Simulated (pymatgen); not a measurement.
# Powder pattern of AlCr₂

AlCr₂ is tetragonal, space group I4/mmm (No. 139). What is shown is a simulation from the crystal structure: Cu Kα radiation (1.5418 Å), from 0° to 80°, kinematic theory, the atoms at rest. Lines under 2 % of the strongest are left out.

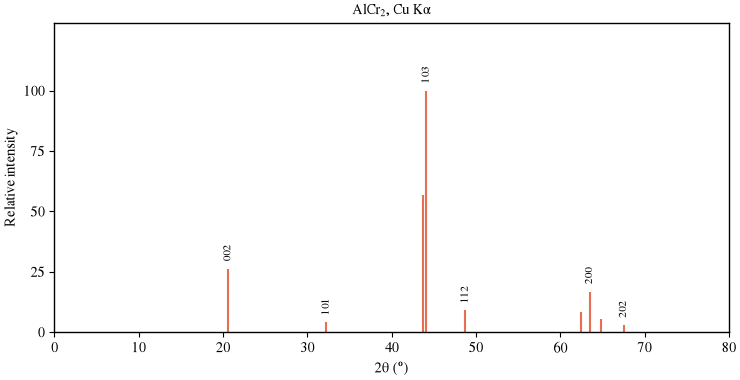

**Which spacing of lattice planes gives the strongest line?** d = λ / (2 sin θ) = 1.5418 / (2 × sin 22.060°) = 2.053 Å; the planes are (103).

**(110) stands at 43.68° and (002) at 20.59°. What are a and c of this tetragonal cell?** (110) gives a = d√(h² + k²) = 2.072 × 1.414 = 2.93 Å; (002) gives c = 2d = 2 × 4.313 = 8.63 Å.

**Where would the line at 20.59° stand with Co Kα radiation (1.79026 Å)?** The spacing stays at 4.313 Å, so sin θ = 1.79026 / (2 × 4.313) = 0.2075 and 2θ = 24.0°.

Cost of the run (pymatgen, X-ray powder pattern, AlCr2): 1.6 s of wall time on 1 thread of AMD EPYC 9R14 (Zen 4), shared host.
